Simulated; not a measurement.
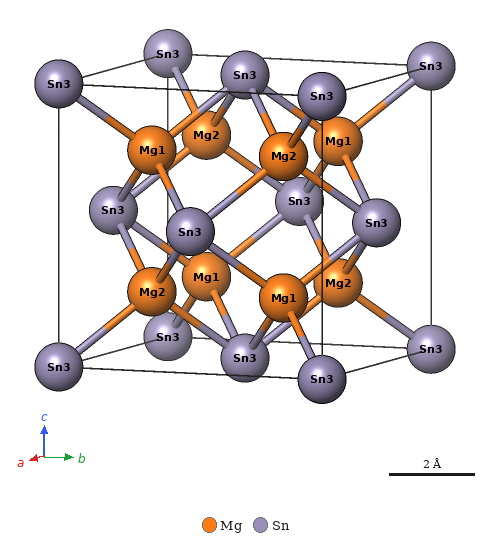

*The input geometry (ball-and-stick view of the cell 4 times as large as that of the calculation, set on its symmetry axes, seen slightly off an axis; atoms are numbered from 1 in the order of the input). An atom can appear more than once, as a periodic image.*

## Single-point calculation of Mg2Sn

System: Mg2Sn (3 atoms in the cell).
Method: DFT, revPBE, plane waves, PAW, spin-orbit coupling.

The structure derives from an entry of the Crystallography Open Database. Figures and captions count atoms from 1; the log counts them from 0 in places.

Log:
```
Engine: dft, x86_64-unknown-linux-gnu
Pseudopotentials: kind: paw_fr
Pseudopotential: Mg, paw_fr, valence charge 10, recommended cutoff 420 eV (normal), Mg.paw#standard-fr
Pseudopotential: Sn, paw_fr, valence charge 14, recommended cutoff 420 eV (normal), Sn.paw#standard-fr
Functional definition: revPBE
  parameter kappa = 1.245
  parameter beta = 0.06672455060314922
  exchange = pbe_x(kappa = kappa, mu = beta*pi^2/3)
  correlation = pbe_c(beta = beta)
non-collinear run that drives no moment, with spin-orbit: no starting moment large enough to seed its density (crystal.atoms[].spin), no starting occupations that ask for one, no magnetisation constraint and no magnetic field, so the semilocal B_xc is pinned to zero
Crystal: 3 atoms, lattice volume = 77.195 Å³
Basis set: ecut = 500 eV, 1917 PW (Γ), exchange–correlation on 90×90×90 points (8 copies of the dense FFT grid, shifted against one another)
Bands: 42, of which v1, the nominal top of the filled ones, is band 34 counted from 1 (33 counted from 0)
Symmetry: 48 space group operations + 48 with time reversal
Magnetic group: BNS 225.117 (UNI 1619), of the structure as read, at distance tolerance 4.3e-5 Å
k-points: 3 of 8
Projection manifold: j_resolved (fully-relativistic pseudo-atomic orbitals)
Non-local potential: Mg, projectors of the file, l = 0: 3, l = 1: 4, l = 2: 2
Non-local potential: Sn, projectors of the file, l = 0: 2, l = 1: 4, l = 2: 4, l = 3: 4
PAW form: soft (Blöchl's): semilocal exchange-correlation on the pseudo side does not see the compensation charge
PAW frozen core: Mg, regenerated for the run's functional, and the local potential with it (the file was generated under x = pbe(κ = 0.804, μ = 0.2195149727645171), c = pbe(β = 0.06672455060314922))
PAW frozen core: Sn, regenerated for the run's functional, and the local potential with it (the file was generated under x = pbe(κ = 0.804, μ = 0.2195149727645171), c = pbe(β = 0.06672455060314922))
PAW one-centre angular grid: Mg, 110 points (default); XC on 96 Gauss nodes
PAW one-centre angular grid: Sn, 590 points (default); XC on 64 Gauss nodes
Initial density: superposition of atomic densities (chi_scale 0.1, normalization cell, long waves kept (reshape's long-wave potential 0.00 eV rms))
Initial wavefunctions: pseudopotential atomic-orbital guess
Functional: x = revpbe(κ = 1.245, μ = 0.2195149727645171), c = pbe(β = 0.06672455060314922)
SCF iter   1: F=—  HF=-9882.780780 eV  |F-HF|=—  |Δ(HF+E_count)|=         —  Δρ=3.07e-2  dr2=6.13e-1  dr2_m=0.00e0 (ungated)  ethr=3.10e-3  |M|=0.00e0 ∫|m|=0.00e0 μB  |m|>n=0.0e0 m-floor=0.0e0 τ_xc=0.0e0  β_m=0.30  ⟨swp⟩=12.0  Hψ=345  notcnv=0
preconditioner: auto → none  [insulator: Δε(μ)=0.325 eV  Ē_g=6.341 eV  σ=0.050 eV  W_gap=0.67  n_scr=14 (ndim 8)  ℏωp=12.0 eV  f_vac=0.005  D(μ)=7.72/eV (n_scr^D=112)  ε∞_Penn≈4.6]
SCF iter   2: F=—  HF=-9882.731861 eV  |F-HF|=—  |Δ(HF+E_count)|=   4.89e-2  Δρ=1.99e-2  dr2=2.50e-1  dr2_m=0.00e0 (ungated)  ethr=1.80e-3  |M|=0.00e0 ∫|m|=0.00e0 μB  |m|>n=0.0e0 m-floor=0.0e0 τ_xc=0.0e0  β_m=0.53  ⟨swp⟩=2.0  Hψ=82  notcnv=0  defer=12
SCF iter   3: F=—  HF=-9882.777986 eV  |F-HF|=—  |Δ(HF+E_count)|=   4.61e-2  Δρ=3.76e-3  dr2=7.18e-3  dr2_m=0.00e0 (ungated)  ethr=7.36e-4  |M|=0.00e0 ∫|m|=0.00e0 μB  |m|>n=0.0e0 m-floor=0.0e0 τ_xc=0.0e0  β_m=0.59  ⟨swp⟩=2.0  Hψ=89  notcnv=0  defer=12
SCF iter   4: F=—  HF=-9882.784265 eV  |F-HF|=—  |Δ(HF+E_count)|=   6.28e-3  Δρ=6.56e-4  dr2=1.84e-4  dr2_m=0.00e0 (ungated)  ethr=2.11e-5  |M|=0.00e0 ∫|m|=0.00e0 μB  |m|>n=0.0e0 m-floor=0.0e0 τ_xc=0.0e0  β_m=0.67  ⟨swp⟩=2.3  Hψ=78  notcnv=0  defer=12
SCF iter   5: F=—  HF=-9882.784533 eV  |F-HF|=—  |Δ(HF+E_count)|=   2.69e-4  Δρ=9.30e-5  dr2=4.45e-6  dr2_m=0.00e0 (ungated)  ethr=5.40e-7  |M|=0.00e0 ∫|m|=0.00e0 μB  |m|>n=0.0e0 m-floor=0.0e0 τ_xc=0.0e0  β_m=0.83  ⟨swp⟩=2.7  Hψ=107  notcnv=0  defer=12
SCF iter   6: F=—  HF=-9882.784540 eV  |F-HF|=—  |Δ(HF+E_count)|=   7.39e-6  Δρ=1.82e-5  dr2=2.87e-7  dr2_m=0.00e0 (ungated)  ethr=1.31e-8  |M|=0.00e0 ∫|m|=0.00e0 μB  |m|>n=0.0e0 m-floor=0.0e0 τ_xc=0.0e0  β_m=0.73  ⟨swp⟩=2.7  Hψ=83  notcnv=0  defer=12
SCF iter   7: F=-9882.784541 eV  HF=-9882.784541 eV  |F-HF|=7.34e-8  |Δ(HF+E_count)|=   2.59e-7  Δρ=4.52e-6  dr2=2.87e-8  dr2_m=0.00e0 (ungated)  ethr=2.94e-10  |M|=0.00e0 ∫|m|=0.00e0 μB  |m|>n=0.0e0 m-floor=0.0e0 τ_xc=0.0e0  ⟨swp⟩=4.3  Hψ=202  notcnv=0
SCF 1 converged in 7 iterations: F = -9882.784541 eV  dr2 = 2.87e-8
  greatest PAW one-centre occupation: 1.000 electrons in one spin orbital (limit 2), on the Mg atom at site 0 (counted from 0), in its partial waves of l = 0
```

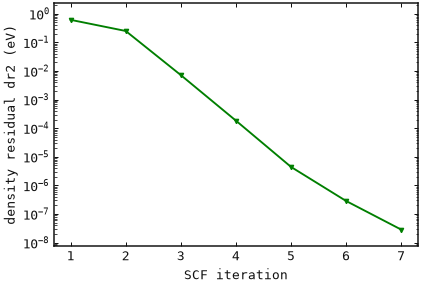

*Convergence of the self-consistent field: density residual dr2 against the SCF iteration.*

The residual falls at every step.

```
SCF converged after 7 iterations
Magnetization: |M| = 0.0000 μB,  M = (+0.0000, +0.0000, +0.0000) μB
Absolute magnetization: 0.0000 μB (∫|m|)
  site 0: m = (+0.0000, +0.0000, +0.0000) μB, |m| = 0.0000 μB  (R = 1.21 Å)
  site 1: m = (+0.0000, +0.0000, +0.0000) μB, |m| = 0.0000 μB  (R = 1.21 Å)
  site 2: m = (+0.0000, +0.0000, +0.0000) μB, |m| = 0.0000 μB  (R = 1.21 Å)
Free energy (F): -9882.784541 eV
Harris-Foulkes:  -9882.784541 eV  (|F-HF|=7.34e-8)
Internal energy: -9882.774899 eV  (E = F + TS)
E sigma→0 (E₀):  -9882.779720 eV
Entropy (-TS):   -0.009641 eV (-3.214 meV/atom)
Fermi energy:    7.100271 eV
--- Per-component energies (eV) ---
  E_band       = -817.972250
  E_kinetic    = 341.385266
  E_local      = -4391.533149  (includes V_loc(G=0)·N_el)
  E_nonlocal   = 159.439531
  E_hartree    = 1830.103589
  E_xc         = -439.898595
  E_vxc        = -169.082325  (∫ρ·V_xc dr)
  E_paw        = -4737.700092  (= ΣΔE_a)
  E_vpaw       = -418.385409  (= ΣTr[D̂ρ^β])
  E_aug_tail   = -0.000002  (compensation charges beyond the density's cutoff)
  E_ewald      = -2644.553631
  E_core_change = -0.017818  (= ΣΔE_core)
  E_smearing   = -0.009641  (= −TS)
  E_closure    = 0.000000  (closes the sum)
  Σ components = -9882.784541   (vs F -9882.784541, Δ=0.00e0)
--- Forces (eV/Å), atoms counted from 1 ---
  atom   1  Mg    -0.00000000    -0.00000000     0.00000000
  atom   2  Mg    -0.00000000    -0.00000000     0.00000000
  atom   3  Sn    -0.00000000     0.00000000    -0.00000000
  max |Σ_I F_I| component: 1.62e-17 eV/Å
--- Stress (GPa, compression-positive) ---
        4.616391      -0.000000       0.000000
        0.000000       4.616391      -0.000000
       -0.000000       0.000000       4.616391
  P = ⅓ Tr σ = 4.6164 GPa (46.164 kbar)
```

This output came from the following input.

Input file:
```yaml
crystal:
  lattice:
    - [0.0, 3.3795003521, 3.3795003521]
    - [3.3795003521, 0.0, 3.3795003521]
    - [3.3795003521, 3.3795003521, 0.0]
  atoms:
    - { symbol: Mg, position: [0.25, 0.25, 0.25] }
    - { symbol: Mg, position: [0.75, 0.75, 0.75] }
    - { symbol: Sn, position: [0.0, 0.0, 0.0] }
basis:
  ecutwfc: 500
  ecutrho_ratio: 6
kpoints:
  mp_grid: { grid: [2, 2, 2] }
hamiltonian:
  xc: revpbe
scf:
  occupations: { method: gaussian, width: 0.05 }
output:
  forces: true
  stress: true
magnetization:
  noncollinear: true
  spin_orbit: true
```

Command:
```bash
dft run input.yaml --threads 4 --pin off --max-ram 9216MiB --backend cpu --events-out ev --progress --plain --runs-dir out
```

Key numbers:

| quantity | value |
| --- | --- |
| outcome | converged |
| space group (tolerance 0.01 Å) | Fm-3m (225) |
| electrons treated | 34 |
| free energy | −9882.7845 eV |
| Fermi energy | 7.100 eV |
| net moment of the cell | 0.00 μB |
| integrated absolute moment | 0.00 μB |
| pressure | 4.62 GPa |
| largest force (length of the vector) | under 0.001 eV/Å |
| hardware | 4 threads of Intel Xeon @ 2.50GHz (Skylake/Cascade Lake), 189 GiB of memory available, shared host |
| wall time | 2.7 s (CPU time 7.2 s) |
| peak memory | 0.55 GiB |

Remarks:

Settings chosen away from the usual ones: basis.ecutrho_ratio = 6, hamiltonian.xc = "revpbe", kpoints.mp_grid.grid = [2, 2, 2]. These settings are looser than, or depart from, a standard set-up, so the numbers are not reference values for this system.
